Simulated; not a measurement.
**One shape, several levels: H2S (SMILES S)**

Wanted: a comparison of 6 runs (HF/3-21G, UHF/3-21G, BHLYP/6-31G*, BLYP/6-31G*, CCSDT(Q)/3-21G, UCCSD(T)/6-31G*) of H2S. 

Program for the calculation: unnamed code.

56 further runs of the same task are left out: 2 that didn't finish, 54 set aside as unsound or not needed.

**What is known from experiment.**

For the gas, Raman spectroscopy puts the symmetric stretch ν₁ at 2602 cm⁻¹ at room temperature, in a natural fluid inclusion that also holds CH₄, CO₂ and N₂ [3]. Infrared absorption of H₂S diluted in SF₆ has its characteristic peak at 2625 cm⁻¹ [2]. The first is assigned to ν₁ but lies roughly 10 cm⁻¹ below the value of the isolated molecule, as expected for a dense gas mixture. The second is a maximum within the rotational structure, not a band origin, and does not separate the symmetric from the antisymmetric stretch.

In ice at 10 K, H₂S formed from SO₂ and H atoms absorbs at 2559 cm⁻¹ [1]. A small band at 1860 cm⁻¹ in the deuterium experiment is assigned to the D–S stretch of solid D₂S [1]. Both belong to molecules with neighbours, which lower the stretching frequency, so the gas values suit a free-molecule calculation better. Harmonic S–H frequencies should be expected roughly 4% above the measured fundamentals.

Photofragment excitation of jet-cooled H₂S in argon gives a single rovibronic line, 0₀₀–1₁₀ (upper–lower), at 71877.7 cm⁻¹, and a feature dominated by 1₁₀–0₀₀ at 71916.5 cm⁻¹ [4]. The rotationless band origin lies between them. These lines test energy differences between specific levels, not a vertical excitation energy.

Sources

[1] "Chemical pathways of SO2 with hydrogen atoms on interstellar ice analogues" (2024, arXiv:2411.09129)
[2] "Electrochemical and Infrared Absorption Spectroscopy Detection of SF6 Decomposition Products" (2017, doi:10.3390/s17112627)
[3] "Phase transitions in natural C-O-H-N-S fluid inclusions - implications for gas mixtures and the behavior of solid H2S at low temperatures" (2021, doi:10.1038/s41467-021-27269-6)
[4] "Rotational and nuclear-spin level dependent photodissociation dynamics of H2S" (2021, doi:10.1038/s41467-021-24782-6)

The runs below aren't set against these values.

### Step 1. The molecule

H2S: 3 atoms, total charge 0, spin state singlet. SMILES: `S`. The H3–S1 distance was set to 2.682 Å, away from the relaxed value. At this shape a bond of the SMILES string is far longer than usual.

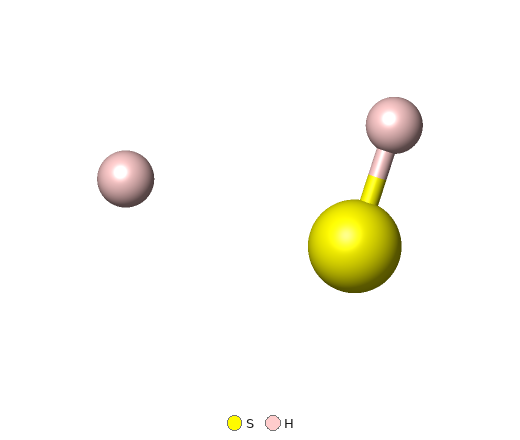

Viewed from a chosen angle; sulfur yellow, hydrogen pink.

### Step 2. The energy at HF/3-21G (run 1)

job.yaml reads:

```yaml
crystal:
  periodic: [false, false, false]
  atoms:
    - {symbol: S, position_ang: [1.584373, 0.155889, 0.894084]}
    - {symbol: H, position_ang: [1.186773, 1.434189, 0.812584]}
    - {symbol: H, position_ang: [-0.593400, -0.717100, -0.406300]}
basis:
  gaussian:
    orbitals: 3-21G.json
magnetization:
  spin_polarized: false
  initial_magnetization: 0
accuracy: high
hamiltonian:
  xc: hf
```

The basis set 3-21G is read from a file made from the Basis Set Exchange's data (not shown).

The run is started by

```bash
$ dft run job.yaml --threads 1 --pin off --max-ram 2610MiB --events-out events.jsonl --progress --plain --runs-dir runs
```

What it wrote:

```text
Warning: RAYON_NUM_THREADS=1 ignored (pool sized by the plan → 1); use --threads N
Functional definition: HF
  name "HF"
  exchange = exact_x
  correlation = 0
309 factors; integrals over basis functions are off by at most 4.3e-9 eV
mean field evaluation 1: about -10787.6270 eV, gradient 1.8e1 eV
mean field evaluation 2: about -10787.6266 eV, gradient 1.8e1 eV
mean field evaluation 4: about -10790.0986 eV, gradient 2.9e0 eV
mean field evaluation 8: about -10790.1357 eV, gradient 9.8e-5 eV
mean field -10790.13565040 eV, -396.5301713355 hartree, gradient 1.4e-8 eV, S^2 0.000000; 0 other end points of the search recorded, 0 dependent functions left out
reference -10790.13565040 eV, -396.5301713355 hartree; 9, 9 occupied and 8, 8 virtual orbitals, 309 factors
Total energy: -10790.13565040 eV, -396.5301713355 hartree
```

It took 0.12 s on 1 thread of Arm Neoverse V1, shared host.

### Step 3. The energy at UHF/3-21G (run 2)

run.yaml reads:

```yaml
crystal:
  periodic: [false, false, false]
  atoms:
    - symbol: S
      position_ang: [1.584373, 0.155889, 0.894084]
    - symbol: H
      position_ang: [1.186773, 1.434189, 0.812584]
    - symbol: H
      position_ang: [-0.593400, -0.717100, -0.406300]
basis:
  gaussian: {orbitals: 3-21G.json}
accuracy: high
magnetization: {spin_polarized: true, initial_magnetization: 0}
hamiltonian: {xc: hf}
```

The basis set 3-21G is read from a file made from the Basis Set Exchange's data (not shown).

The run is started by

```bash
$ dft run run.yaml --threads 1 --pin off --max-ram 2610MiB --events-out events.jsonl --progress --plain --runs-dir runs
```

What it wrote:

```text
Warning: RAYON_NUM_THREADS=1 ignored (pool sized by the plan → 1); use --threads N
[... 4 set-up lines as earlier in the session ...]
309 factors; integrals over basis functions are off by at most 4.3e-9 eV
mean field evaluation 1: about -10787.6270 eV, gradient 1.3e1 eV
mean field evaluation 2: about -10787.6266 eV, gradient 1.3e1 eV
mean field evaluation 4: about -10790.0986 eV, gradient 2.1e0 eV
mean field evaluation 8: about -10790.1357 eV, gradient 1.4e-3 eV
mean field evaluation 16: about -10792.3545 eV, gradient 2.8e0 eV
mean field evaluation 32: about -10792.5272 eV, gradient 1.5e-3 eV
mean field evaluation 64: about -10792.2996 eV, gradient 3.9e-2 eV
mean field evaluation 96: about -10790.1357 eV, gradient 2.5e-5 eV
mean field -10792.52716877 eV, -396.6180580148 hartree, gradient 1.2e-8 eV, S^2 0.933789; 6 other end points of the search recorded, 0 dependent functions left out
reference -10792.52716877 eV, -396.6180580148 hartree; 9, 9 occupied and 8, 8 virtual orbitals, 309 factors
Total energy: -10792.52716877 eV, -396.6180580148 hartree
```

Wall time 0.24 s (1 thread of Arm Neoverse V1, shared host).

Runs 3 to 4 aren't shown in full; the table further down has their settings and results.

### Step 4. The energy at CCSDT(Q)/3-21G (run 5)

in.yaml reads:

```yaml
crystal:
  periodic: [false, false, false]
  atoms:
    - symbol: S
      position_ang: [1.584373, 0.155889, 0.894084]
    - symbol: H
      position_ang: [1.186773, 1.434189, 0.812584]
    - symbol: H
      position_ang: [-0.593400, -0.717100, -0.406300]
basis:
  gaussian: {orbitals: 3-21G.json}
correlation: {method: ccsdt_q, frozen_orbitals: {H: 0, S: 5}}
accuracy: high
scf: {omitted_lower_state_checks: [cluster_reference, increment]}
```

The basis set 3-21G is read from a file made from the Basis Set Exchange's data (not shown).

The run is started by

```bash
$ dft run in.yaml --threads 1 --pin off --max-ram 2610MiB --events-out events.jsonl --progress --plain --runs-dir runs
```

What it wrote:

```text
Warning: RAYON_NUM_THREADS=1 ignored (pool sized by the plan → 1); use --threads N
[... 4 set-up lines as earlier in the session ...]
these checks for a lower state are left out or cut short: cluster_reference, increment
309 factors; integrals over basis functions are off by at most 4.3e-9 eV
mean field evaluation 1: about -10787.6270 eV, gradient 1.8e1 eV
mean field evaluation 2: about -10787.6266 eV, gradient 1.8e1 eV
mean field evaluation 4: about -10790.0986 eV, gradient 2.9e0 eV
mean field evaluation 8: about -10790.1357 eV, gradient 9.8e-5 eV
mean field -10790.13565040 eV, -396.5301713355 hartree, gradient 1.4e-8 eV, S^2 0.000000; 0 other end points of the search recorded, 0 dependent functions left out; unrestricted orbitals would lower it
5 core orbitals not correlated: weight in the atoms' cores, before any rotation towards them, 1.000 or more for the frozen orbitals, at most 0.000 for the correlated occupied ones
reference -10790.13565040 eV, -396.5301713355 hartree; 4, 4 occupied and 8, 8 virtual orbitals, 309 factors
second order -2.68879523 eV of doubles, -0.00000000 eV of singles
cycle   1  -2.83727805 eV  change   -7.6e-1 eV  update   1.2e-1
cycle   2  -3.26267725 eV  change   -4.3e-1 eV  update   8.9e-2
cycle   3  -3.53449071 eV  change   -2.7e-1 eV  update   6.5e-2
cycle   4  -4.16362727 eV  change   -6.3e-1 eV  update   4.6e-2
cycle   5  -4.06168819 eV  change    1.0e-1 eV  update   5.9e-3
cycle   6  -4.09434523 eV  change   -3.3e-2 eV  update   4.9e-3
cycle   7  -4.12640123 eV  change   -3.2e-2 eV  update   2.1e-3
cycle   8  -4.10657349 eV  change    2.0e-2 eV  update   1.7e-3
cycle   9  -4.10763571 eV  change   -1.1e-3 eV  update   3.6e-4
cycle  10  -4.10914903 eV  change   -1.5e-3 eV  update   1.8e-4
cycle  11  -4.10920732 eV  change   -5.8e-5 eV  update   4.5e-5
cycle  12  -4.10936269 eV  change   -1.6e-4 eV  update   1.8e-5
cycle  13  -4.10930728 eV  change    5.5e-5 eV  update   7.5e-6
cycle  14  -4.10931138 eV  change   -4.1e-6 eV  update   2.2e-6
cycle  15  -4.10930947 eV  change    1.9e-6 eV  update   1.1e-6
cycle  16  -4.10930978 eV  change   -3.1e-7 eV  update   4.3e-7
cycle  17  -4.10930876 eV  change    1.0e-6 eV  update   2.0e-7
cycle  18  -4.10930924 eV  change   -4.8e-7 eV  update   1.0e-7
cycle  19  -4.10930971 eV  change   -4.7e-7 eV  update   6.0e-8
cycle  20  -4.10930794 eV  change    1.8e-6 eV  update   4.3e-7
cycle  21  -4.10930564 eV  change    2.3e-6 eV  update   2.6e-7
cycle  22  -4.10930524 eV  change    4.0e-7 eV  update   5.8e-8
cycle  23  -4.10930520 eV  change    4.2e-8 eV  update   2.6e-8
cycle  24  -4.10930518 eV  change    1.6e-8 eV  update   8.3e-9
cycle  25  -4.10930517 eV  change    1.4e-8 eV  update   3.1e-9
cycle  26  -4.10930518 eV  change   -9.5e-9 eV  update   1.7e-9
cycle  27  -4.10930518 eV  change  -6.7e-10 eV  update  5.7e-10
perturbative correction -0.00921761 eV, -0.0003387409 hartree
WARN: these amplitudes may be one of several solutions (largest doubles amplitude 0.57, level shift 4.45 eV)
Total energy: -10794.25417319 eV, -396.6815242564 hartree
Checks for a lower state left out: cluster_reference, increment
```

Run time: 0.55 s. Hardware: 1 thread of Arm Neoverse V1, shared host.

### Step 5. A single-point energy at UCCSD(T)/6-31G(d) (spherical functions) (run 6)

run.yaml reads:

```yaml
crystal:
  periodic: [false, false, false]
  atoms:
    - {symbol: S, position_ang: [1.584373, 0.155889, 0.894084]}
    - {symbol: H, position_ang: [1.186773, 1.434189, 0.812584]}
    - {symbol: H, position_ang: [-0.593400, -0.717100, -0.406300]}
basis:
  gaussian:
    orbitals: 6-31G_st_-spherical.json
magnetization:
  spin_polarized: true
correlation:
  method: ccsd_t
  frozen_orbitals: {H: 0, S: 5}
accuracy: high
scf:
  omitted_lower_state_checks: [cluster_reference, increment]
```

The basis set 6-31G* is read from a file made from the Basis Set Exchange's data (not shown).

The run is started by

```bash
$ dft run run.yaml --threads 1 --pin off --max-ram 2610MiB --events-out events.jsonl --progress --plain --runs-dir runs
```

What it wrote:

```text
Warning: RAYON_NUM_THREADS=1 ignored (pool sized by the plan → 1); use --threads N
[... 4 set-up lines as earlier in the session ...]
these checks for a lower state are left out or cut short: cluster_reference, increment
379 factors; integrals over basis functions are off by at most 2.9e-9 eV
mean field evaluation 1: about -10840.5834 eV, gradient 1.2e1 eV
mean field evaluation 2: about -10840.5847 eV, gradient 1.2e1 eV
mean field evaluation 4: about -10843.0229 eV, gradient 2.2e0 eV
mean field evaluation 8: about -10843.0712 eV, gradient 1.1e-4 eV
mean field evaluation 16: about -10843.0872 eV, gradient 5.1e-1 eV
mean field evaluation 32: about -10845.4746 eV, gradient 7.8e-2 eV
mean field evaluation 64: about -10845.1826 eV, gradient 2.9e0 eV
mean field evaluation 96: about -10845.4715 eV, gradient 4.6e-2 eV
mean field -10845.47289568 eV, -398.5637775906 hartree, gradient 1.5e-8 eV, S^2 0.940642; 13 other end points of the search recorded, 0 dependent functions left out
5 core orbitals not correlated: weight in the atoms' cores, before any rotation towards them, 1.000 or more for the frozen orbitals, at most 0.000 for the correlated occupied ones
reference -10845.47289568 eV, -398.5637775906 hartree; 4, 4 occupied and 13, 13 virtual orbitals, 379 factors
second order -2.65348009 eV of doubles, -0.00000000 eV of singles
cycle   1  -3.07470636 eV  change   -4.2e-1 eV  update   4.4e-2
cycle   2  -3.21492509 eV  change   -1.4e-1 eV  update   1.8e-2
cycle   3  -3.22845956 eV  change   -1.4e-2 eV  update   9.6e-3
cycle   4  -3.23446358 eV  change   -6.0e-3 eV  update   8.1e-3
cycle   5  -3.24944110 eV  change   -1.5e-2 eV  update   7.1e-3
cycle   6  -3.27339286 eV  change   -2.4e-2 eV  update   5.1e-3
cycle   7  -3.28133822 eV  change   -7.9e-3 eV  update   1.9e-3
cycle   8  -3.28230690 eV  change   -9.7e-4 eV  update   9.0e-4
cycle   9  -3.28278630 eV  change   -4.8e-4 eV  update   5.4e-4
cycle  10  -3.28292007 eV  change   -1.3e-4 eV  update   2.7e-4
cycle  11  -3.28289261 eV  change    2.7e-5 eV  update   1.1e-4
cycle  12  -3.28289167 eV  change    9.4e-7 eV  update   4.0e-5
cycle  13  -3.28290590 eV  change   -1.4e-5 eV  update   1.6e-5
cycle  14  -3.28291872 eV  change   -1.3e-5 eV  update   6.7e-6
cycle  15  -3.28291563 eV  change    3.1e-6 eV  update   3.1e-6
cycle  16  -3.28291269 eV  change    2.9e-6 eV  update   1.5e-6
cycle  17  -3.28291288 eV  change   -1.9e-7 eV  update   6.4e-7
cycle  18  -3.28291375 eV  change   -8.8e-7 eV  update   3.7e-7
cycle  19  -3.28291426 eV  change   -5.0e-7 eV  update   2.2e-7
cycle  20  -3.28291470 eV  change   -4.4e-7 eV  update   1.5e-7
cycle  21  -3.28291504 eV  change   -3.5e-7 eV  update   1.2e-7
cycle  22  -3.28291508 eV  change   -3.7e-8 eV  update   6.2e-8
cycle  23  -3.28291521 eV  change   -1.3e-7 eV  update   4.8e-8
cycle  24  -3.28291517 eV  change    3.8e-8 eV  update   3.3e-8
cycle  25  -3.28291517 eV  change    4.2e-9 eV  update   2.0e-8
cycle  26  -3.28291501 eV  change    1.5e-7 eV  update   7.2e-8
cycle  27  -3.28291477 eV  change    2.5e-7 eV  update   4.3e-8
cycle  28  -3.28291475 eV  change    1.3e-8 eV  update   1.3e-8
cycle  29  -3.28291473 eV  change    2.0e-8 eV  update   6.5e-9
cycle  30  -3.28291473 eV  change    9.3e-9 eV  update   2.7e-9
cycle  31  -3.28291472 eV  change    1.4e-9 eV  update   1.3e-9
cycle  32  -3.28291473 eV  change   -1.7e-9 eV  update  6.9e-10
cycle  33  -3.28291473 eV  change  -8.8e-10 eV  update  3.2e-10
perturbative correction -0.09706002 eV, -0.0035668899 hartree
Total energy: -10848.85287042 eV, -398.6879893714 hartree
Checks for a lower state left out: cluster_reference, increment
```

It took 0.97 s on 1 thread of Arm Neoverse V1, shared host.

### Step 6. All runs side by side

```tsv
run	level	frozen core orbitals	energy (Eh)	wall time
1	HF/3-21G	–	-396.530171	0.12 s
2	UHF/3-21G	–	-396.618058	0.24 s
3	BHLYP/6-31G* (spherical functions)	–	-399.187380	0.75 s
4	BLYP/6-31G* (spherical functions)	–	-399.216208	0.75 s
5	CCSDT(Q)/3-21G	5	-396.681524	0.55 s
6	UCCSD(T)/6-31G* (spherical functions)	5	-398.687989	0.97 s
```

### Step 7. Outcome

| quantity | value |
| --- | --- |
| run 6: total energy | -398.68799 Eh |
| run 6: correlation energy (5 core orbitals frozen) | -124.2 mEh |
| run 6: (T) correction | -3.57 mEh |
| run 6: ⟨S²⟩ of the reference determinant | 0.941 |
| run 6: T1 diagnostic | 0.028 |

**Reading.** Totals of different functionals can't be ranked against each other. In run 5 the log says that unrestricted orbitals would lower the reference, so the values rest on an unstable closed-shell determinant (other closed-shell runs at this shape may share the fault). In runs 1, 3, 4 a closed-shell determinant meets a far-stretched bond, which it describes badly. Spin contamination of the reference: run 6 ⟨S²⟩ = 0.94, run 2 ⟨S²⟩ = 0.93. Where it is this large, the reference is a mixture of spin states, and values that rest on it are in doubt. All runs together took 3.4 s, the longest 0.97 s.
